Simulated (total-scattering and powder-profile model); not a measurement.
# Distances between atoms in P: the function G(r)

P, orthorhombic, space group Cmce (No. 64), a = 3.316 Å, b = 10.484 Å and c = 4.379 Å. Total scattering of neutrons by this structure would give the G(r) below, computed and cut at Q = 40 Å⁻¹.

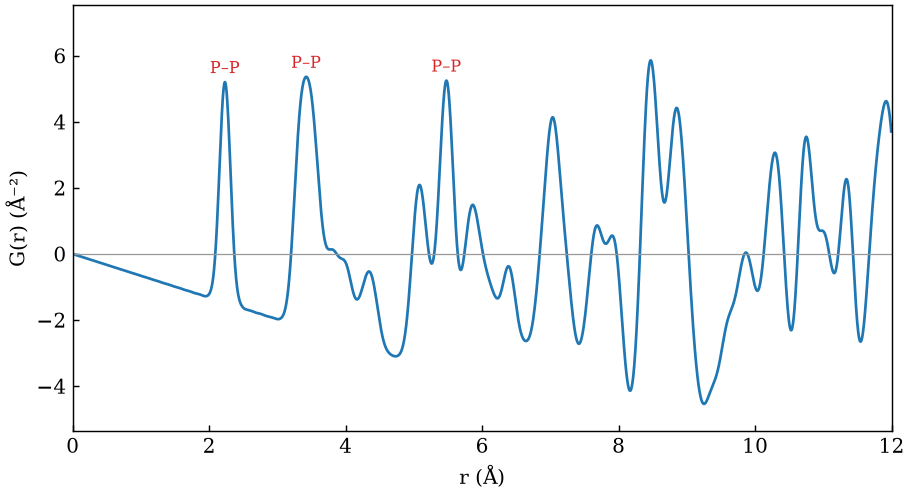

P–P pairs make the first peak, at 2.23 Å. In the structure P has three P neighbours at 2.23 Å. Next come P–P pairs at 3.33 Å. Below the first distance there are no pairs, so G(r) falls along −4πρ₀r, here with ρ₀ = 0.053 atoms/Å³.
